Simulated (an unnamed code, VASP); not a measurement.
# MnSe: VASP beside the unnamed code

Aim: how closely do two programs agree when they are given the same cell, functional and k mesh?

Main program and level: unnamed code; plane waves, with VASP 6.6.1 beside it; relaxation of cell and atoms at r2SCAN.

The database entry behind the starting cell differs from later determinations by our own check (about 0.4 % short), so it need not match the best structure at ambient conditions.

## 1. The structure

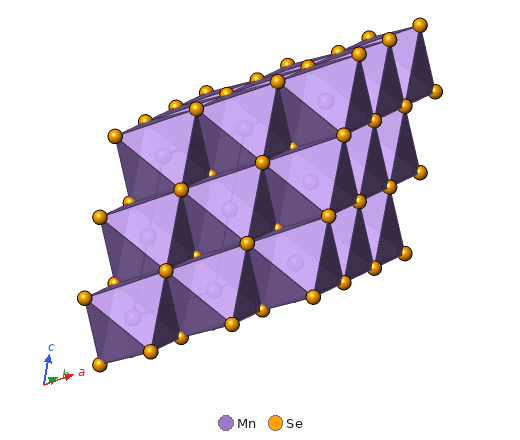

Start, viewed slightly off an axis; manganese light purple, selenium orange. 2×2×1 cells are drawn. Some periodic images of atoms are drawn too.

## 2. The unnamed code: relaxation of cell and atoms, r2SCAN

The unnamed code runs on its default PAW (the set named soft_2) files.

The relaxed volume is the usual yardstick between codes: its relative difference is about their pressure difference at one cell divided by the bulk modulus.

input.yaml reads:

```yaml
crystal:
  lattice:
    - [0.0, 2.72, 2.72]
    - [2.72, 0.0, 2.72]
    - [5.44, 5.44, 0.0]
  atoms:
    - { symbol: Mn, position: [0.0, 0.0, 0.0], spin: 4.46 }
    - { symbol: Mn, position: [0.0, 0.0, 0.5], spin: -4.46 }
    - { symbol: Se, position: [0.5, 0.5, 0.25] }
    - { symbol: Se, position: [0.5, 0.5, 0.75] }
hamiltonian:
  xc: r2scan
  pseudopotentials: { kind: paw }
magnetization:
  spin_polarized: true
kpoints:
  mp_grid: { grid: [9, 9, 9] }
scf:
  occupations: { method: fermi_dirac, width: 0.05 }
relax:
  f_tol: 0.01
  max_steps: 60
  cell: { stress_tol: 0.05 }
output:
  forces: true
  stress: true
```

Started as:

```
$ dft run input.yaml --threads 4 --pin off --max-ram 9216MiB --backend cpu --events-out ev --progress --plain --runs-dir out
```

Numbers of over 12 decimals in the logs are rounded to 6 here.

Output:

```text
Engine: dft, aarch64-unknown-linux-gnu
Pseudopotentials: kind: paw
Pseudopotential: Mn, paw, valence charge 15, recommended cutoff 500 eV (meta_gga), Mn.paw
Pseudopotential: Se, paw, valence charge 16, recommended cutoff 500 eV (meta_gga), Se.paw
Functional definition: r2SCAN
  parameter k0 = 0.174
  parameter k1 = 0.065
  parameter a1 = 4.9479
  exchange = r2scan_x(k0 = k0, k1 = k1, a1 = a1)
  correlation = r2scan_c
Crystal: 4 atoms, lattice volume = 80.495 Å³
Basis set: ecut = 500 eV, 1973 PW (Γ), exchange–correlation on 120×120×240 points (64 copies of the dense FFT grid, shifted against one another)
Bands: 43, of which v1, the nominal top of the filled ones, is band 31 counted from 1 (30 counted from 0)
Symmetry: 12 space group operations
Space group: R-3m (ITA 166), of the structure as read, at distance tolerance 4.3e-5 Å
Magnetic group: BNS 166.102 (UNI 1332), of the structure as read, at distance tolerance 4.3e-5 Å
k-points: 85 of 729
Non-local potential: Mn, projectors of the file, l = 0: 3, l = 1: 2, l = 2: 3, l = 3: 1
Non-local potential: Se, projectors of the file, l = 0: 2, l = 1: 2, l = 2: 3, l = 3: 1
PAW form: soft (Blöchl's): semilocal exchange-correlation on the pseudo side does not see the compensation charge
PAW frozen core: Mn, regenerated for the run's functional (the file was generated under x = pbe(κ = 0.804, μ = 0.219515), c = pbe(β = 0.066725))
PAW frozen core: Se, regenerated for the run's functional (the file was generated under x = pbe(κ = 0.804, μ = 0.219515), c = pbe(β = 0.066725))
PAW one-centre angular grid: Mn, 590 points (default); XC on 160 Gauss nodes
PAW one-centre angular grid: Se, 590 points (default); XC on 160 Gauss nodes
Initial density: superposition of atomic densities (chi_scale 0.1, normalization cell, long waves kept (reshape's long-wave potential 0.00 eV rms))
Starting moments: Σ|m| = 8.92 μB on 2 of 4 sites
Starting magnetic order: antiferromagnet; a translation exchanges its spin sublattices: spin-degenerate at every k-point
Initial wavefunctions: pseudopotential atomic-orbital guess
Functional: x = r2scan, c = r2scan; τ floored in thin density (d = 2e-4 eV/Å³)
SCF iter   1: F=—  HF=-18769.133379 eV  |F-HF|=—  |Δ(HF+E_count)|=         —  Δρ=6.99e-2 (↑6.99e-2 ↓6.99e-2)  dr2=1.27e1  dr2_τ=2.28e-2  dr2_m=5.06e-1  M=0.000 μB ∫|m|=8.832 μB  β_m=0.30  ethr=3.10e-3  ⟨swp⟩=4.4  Hψ=12153  notcnv=0  defer=20
Mixer restart at iter 1: flushing history
preconditioner: auto → Kerker (q_TF=auto, 2.612 Å⁻¹)  [metal: Δε(μ)=0.112 eV  Ē_g=9.596 eV  σ=0.050 eV  W_gap=0.42  n_scr=28 (ndim 8)  ℏωp=21.1 eV  f_vac=0.000  D(μ)=0.22/eV (n_scr^D=0)]
spin=Collinear: Kerker preconditioning applied to the charge; magnetization (m = ρ↑ − ρ↓) channel mixes plain (no charge-response kernel on spin).
SCF iter   2: F=—  HF=-18768.252976 eV  |F-HF|=—  |Δ(HF+E_count)|=   8.80e-1  Δρ=3.69e-2 (↑3.69e-2 ↓3.69e-2)  dr2=3.88e0  dr2_τ=3.42e-2  dr2_m=2.01e-1  M=0.000 μB ∫|m|=9.006 μB  β_m=0.30  ethr=3.10e-3  ⟨swp⟩=3.0  Hψ=8149  notcnv=0  defer=240  κ⁻¹=1.0e0(r=1)
preconditioner: auto → Resta (q_TF=auto, 2.612 Å⁻¹)  ε∞=5.8  [insulator: Δε(μ)=0.645 eV  Ē_g=9.670 eV  σ=0.050 eV  W_gap=1.00  n_scr=28 (ndim 8)  ℏωp=21.1 eV  f_vac=0.000  D(μ)=0.00/eV (n_scr^D=0)  ε∞_Penn≈5.8]
spin=Collinear: Resta preconditioning applied to the charge; magnetization (m = ρ↑ − ρ↓) channel mixes plain (no charge-response kernel on spin).
SCF iter   3: F=—  HF=-18767.916259 eV  |F-HF|=—  |Δ(HF+E_count)|=   3.37e-1  Δρ=1.10e-2 (↑1.10e-2 ↓1.10e-2)  dr2=2.88e-1  dr2_τ=3.84e-3  dr2_m=8.26e-3  M=0.000 μB ∫|m|=9.107 μB  β_m=0.30  ethr=3.10e-3  ⟨swp⟩=3.0  Hψ=7747  notcnv=0  defer=291  κ⁻¹=1.2e-2(r=2)
SCF iter   4: F=—  HF=-18767.823739 eV  |F-HF|=—  |Δ(HF+E_count)|=         —  Δρ=7.49e-3 (↑7.49e-3 ↓7.49e-3)  dr2=7.85e-2  dr2_τ=1.75e-3  dr2_m=3.16e-3  M=0.000 μB ∫|m|=9.182 μB  β_m=0.30  ethr=4.64e-4  ⟨swp⟩=2.6  Hψ=5532  notcnv=0  defer=336
Mixer restart at iter 4: flushing history
SCF iter   5: F=—  HF=-18767.826460 eV  |F-HF|=—  |Δ(HF+E_count)|=   2.72e-3  Δρ=5.52e-3 (↑5.52e-3 ↓5.52e-3)  dr2=4.50e-2  dr2_τ=9.65e-4  dr2_m=2.75e-3  M=0.000 μB ∫|m|=9.201 μB  β_m=0.30  ethr=1.27e-4  ⟨swp⟩=2.0  Hψ=5038  notcnv=0  defer=364  κ⁻¹=1.0e0(r=1)
SCF iter   6: F=—  HF=-18767.855518 eV  |F-HF|=—  |Δ(HF+E_count)|=   2.91e-2  Δρ=1.58e-3 (↑1.58e-3 ↓1.58e-3)  dr2=3.26e-3  dr2_τ=6.54e-5  dr2_m=1.11e-3  M=0.000 μB ∫|m|=9.253 μB  β_m=0.30  ethr=7.26e-5  ⟨swp⟩=3.0  Hψ=7356  notcnv=0  defer=364  κ⁻¹=1.3e-2(r=2)
SCF iter   7: F=—  HF=-18767.855641 eV  |F-HF|=—  |Δ(HF+E_count)|=   1.24e-4  Δρ=1.05e-3 (↑1.05e-3 ↓1.05e-3)  dr2=2.66e-3  dr2_τ=2.50e-5  dr2_m=3.21e-4  M=0.000 μB ∫|m|=9.259 μB  β_m=0.30  ethr=5.26e-6  ⟨swp⟩=2.0  Hψ=6038  notcnv=0  defer=364  κ⁻¹=1.6e-3(r=3)
SCF iter   8: F=—  HF=-18767.854895 eV  |F-HF|=—  |Δ(HF+E_count)|=   7.46e-4  Δρ=3.29e-4 (↑3.29e-4 ↓3.29e-4)  dr2=1.48e-4  dr2_τ=2.64e-6  dr2_m=2.10e-5  M=0.000 μB ∫|m|=9.261 μB  β_m=0.30  ethr=4.28e-6  ⟨swp⟩=2.0  Hψ=5317  notcnv=0  defer=364  κ⁻¹=4.0e-4(r=4)
SCF iter   9: F=—  HF=-18767.854911 eV  |F-HF|=—  |Δ(HF+E_count)|=   1.57e-5  Δρ=1.74e-4 (↑1.74e-4 ↓1.74e-4)  dr2=4.51e-5  dr2_τ=5.56e-7  dr2_m=1.68e-6  M=0.000 μB ∫|m|=9.260 μB  β_m=0.30  ethr=2.38e-7  ⟨swp⟩=2.4  Hψ=6757  notcnv=0  defer=364  κ⁻¹=8.7e-5(r=5)
SCF iter  10: F=—  HF=-18767.854992 eV  |F-HF|=—  |Δ(HF+E_count)|=   8.20e-5  Δρ=7.74e-5 (↑7.74e-5 ↓7.74e-5)  dr2=8.89e-6  dr2_τ=9.80e-8  dr2_m=1.49e-6  M=0.000 μB ∫|m|=9.259 μB  β_m=0.30  ethr=7.27e-8  ⟨swp⟩=2.0  Hψ=6012  notcnv=0  defer=364  κ⁻¹=2.7e-5(r=6)
SCF iter  11: F=—  HF=-18767.854997 eV  |F-HF|=—  |Δ(HF+E_count)|=   4.75e-6  Δρ=4.37e-5 (↑4.37e-5 ↓4.37e-5)  dr2=1.47e-6  dr2_τ=2.84e-8  dr2_m=1.10e-6  M=0.000 μB ∫|m|=9.259 μB  β_m=0.30  ethr=1.43e-8  ⟨swp⟩=2.0  Hψ=6205  notcnv=0  defer=364  κ⁻¹=6.8e-6(r=7)
SCF iter  12: F=—  HF=-18767.854999 eV  |F-HF|=—  |Δ(HF+E_count)|=   2.27e-6  Δρ=8.86e-6 (↑8.86e-6 ↓8.86e-6)  dr2=1.70e-7  dr2_τ=3.76e-9  dr2_m=4.05e-9  M=0.000 μB ∫|m|=9.259 μB  β_m=0.30  ethr=2.37e-9  ⟨swp⟩=2.0  Hψ=5865  notcnv=0  defer=364  κ⁻¹=1.2e-7(r=8)
SCF iter  13: F=—  HF=-18767.854999 eV  |F-HF|=—  |Δ(HF+E_count)|=   2.75e-7  Δρ=4.70e-6 (↑4.70e-6 ↓4.70e-6)  dr2=4.25e-8  dr2_τ=8.19e-10  dr2_m=7.61e-10  M=0.000 μB ∫|m|=9.259 μB  β_m=0.30  ethr=2.75e-10  ⟨swp⟩=2.0  Hψ=5865  notcnv=0  defer=364  κ⁻¹=8.2e-8(r=8)
SCF iter  14: F=-18767.854999 eV  HF=-18767.854999 eV  |F-HF|=4.40e-8  |Δ(HF+E_count)|=   9.49e-9  Δρ=2.79e-6 (↑2.79e-6 ↓2.79e-6)  dr2=2.37e-8  dr2_τ=1.36e-10  dr2_m=1.50e-9  M=0.000 μB ∫|m|=9.259 μB  ethr=6.85e-11  ⟨swp⟩=2.5  Hψ=11253  notcnv=0
SCF 1 converged in 14 iterations: F = -18767.854999 eV  dr2 = 2.37e-8
  greatest PAW one-centre occupation: 1.005 electrons in one spin orbital (limit 2), on the Mn atom at site 1 (counted from 0), in its partial waves of l = 1
relax step   1: F+E_penalty+E_count = -18767.85499918 eV  Δ(F+E_penalty+E_count) = +0.000e0 eV  max|allowed force component| = 4.039e-28 eV/Å  Δτ_max = 0.0000 Å  P = -0.701 GPa  Ω = 80.495 Å³  (14 SCF iters, dr2 threshold 1.00e-7 eV, accepted)
[...]
relax step   2: F+E_penalty+E_count = -18767.85697839 eV  Δ(F+E_penalty+E_count) = -1.979e-3 eV  max|allowed force component| = 1.268e-29 eV/Å  Δτ_max = 0.0000 Å  P = +0.289 GPa  Ω = 79.393 Å³  energy of the carried Pulay correction = +4.748e-4 eV  (8 SCF iters, dr2 threshold 4.00e-7 eV, accepted)
[...]
relax step   3: F+E_penalty+E_count = -18767.85714585 eV  Δ(F+E_penalty+E_count) = -1.675e-4 eV  max|allowed force component| = 1.013e-28 eV/Å  Δτ_max = 0.0000 Å  P = -0.003 GPa  Ω = 79.710 Å³  energy of the carried Pulay correction = +3.374e-4 eV  (7 SCF iters, dr2 threshold 3.19e-7 eV, accepted)
[...]
relax step   4: F+E_penalty+E_count = -18767.85682092 eV  Δ(F+E_penalty+E_count) = +3.249e-4 eV  max|allowed force component| = 1.012e-28 eV/Å  Δτ_max = 0.0000 Å  P = -0.006 GPa  Ω = 79.710 Å³  stress off target by 1.20e-2 GPa  SCF on the basis re-selected at this cell (its energy is not comparable with the rows above)  (11 SCF iters)
basis re-selected at this cell: Δ(F+E_penalty+E_count) = +3.249e-4 eV, ΔP = -0.003 GPa vs the last step (what re-selecting the basis moved, of the pressure what is left beyond the Pulay correction that the steps carried, after the strain that the cell walked since its last selection, with what the two solves' SCF thresholds leave and, on support functions, any second-order correction that the steps lacked; it is no m [...]
SCF converged after 11 iterations
Stability not checked: this state was not tested for a lower state beside it, because the mixer in use, unlike msr1, does not test its closes by its own steps (another_mixer; see scf.mixing.algorithm and scf.lower_state_search)
Magnetization: 0.0000 μB (31.0000 up, 31.0000 down)
Absolute magnetization: 9.2454 μB (∫|ρ↑−ρ↓|, with the PAW one-centre terms)
Spin contamination: 4.8444 ħ² per cell (⟨S²⟩ above its minimum at these occupations)
Per-site moments (μB) at R_I (Å): [(4.371138, 1.118343), (-4.371138, 1.118343), (-1.2925893638473939e-17, 1.118343), (1.3148581041132292e-17, 1.118343)]
Free energy (F): -18767.856821 eV
Harris-Foulkes:  -18767.856821 eV  (|F-HF|=7.28e-12)
Internal energy: -18767.856821 eV  (E = F + TS)
E sigma→0 (E₀):  -18767.856821 eV
Fermi energy:    11.377925 eV
--- Per-component energies (eV) ---
  E_band       = -1345.955112
  E_kinetic    = 838.016255
  E_local      = -8787.452779  (includes V_loc(G=0)·N_el)
  E_nonlocal   = -679.205112
  E_hartree    = 4010.335775
  E_xc         = -411.277367
  E_vxc        = -526.265791  (∫ρ·V_xc dr)
  E_paw        = -6488.520999  (= ΣΔE_a)
  E_vpaw       = -243.181450  (= ΣTr[D̂ρ^β])
  E_aug_tail   = -0.000437  (compensation charges beyond the density's cutoff)
  E_vtau       = 31.462738  (kinetic-family band-sum trace: ∫τ·v_τ [+ j·A + Jᵃ·Aᵃ] dr)
  E_ewald      = -7245.656529
  E_core_change = -4.095627  (= ΣΔE_core)
  E_smearing   = -0.000000  (= −TS)
  E_closure    = -0.000000  (closes the sum)
  Σ components = -18767.856821   (vs F -18767.856821, Δ=0.00e0)
--- Forces (eV/Å), atoms counted from 1 ---
  atom   1  Mn    -0.00000000    -0.00000000     0.00000000
  atom   2  Mn     0.00000000     0.00000000     0.00000000
  atom   3  Se     0.00000000     0.00000000    -0.00000000
  atom   4  Se    -0.00000000    -0.00000000     0.00000000
  max |Σ_I F_I| component: 2.02e-28 eV/Å
--- Stress (GPa, compression-positive) ---
       -0.005742      -0.003144       0.003144
       -0.003144      -0.005742       0.003144
        0.003144       0.003144      -0.005742
  P = ⅓ Tr σ = -0.0057 GPa (-0.057 kbar)
--- Relaxed structure (3 steps of the walk, 3 accepted, 1 SCFs on fresh bases) ---
  F+E_penalty+E_count = -18767.85682092 eV   max|allowed force component| = 1.012e-28 eV/Å   (the final SCF, on the basis selected at the relaxed cell)
  cell:  # Å, volume = 79.7099 Å³
    - [8.673617379884035e-19, 2.713179, 2.713179]
    - [2.713179, -4.336808689942018e-19, 2.713179]
    - [5.418179, 5.418179, 0.00817934]
  atoms:
    - { symbol: Mn, position: [0, 0, 0] }
    - { symbol: Mn, position: [0, 0, 0.5] }
    - { symbol: Se, position: [0.500000, 0.500000, 0.250000] }
    - { symbol: Se, position: [0.500000, 0.500000, 0.75] }
```

Run time: 85 s. Hardware: 4 threads of Arm Neoverse N1, shared host; peak memory 0.99 GiB.

[end of part 1 of 2]

[Lines on the potential files, build, host, timing and source positions are cut from VASP's logs without a mark.]

[Logs are printed without paths, hosts, clocks, repeated set-up lines and the standing remarks that a program may print on its own settings, such as how far it seeks lower states.]

[Hosts, paths, dates, database ids (printed as entryN), source tags and the programs' standing remarks are cut or masked in the printed files.]
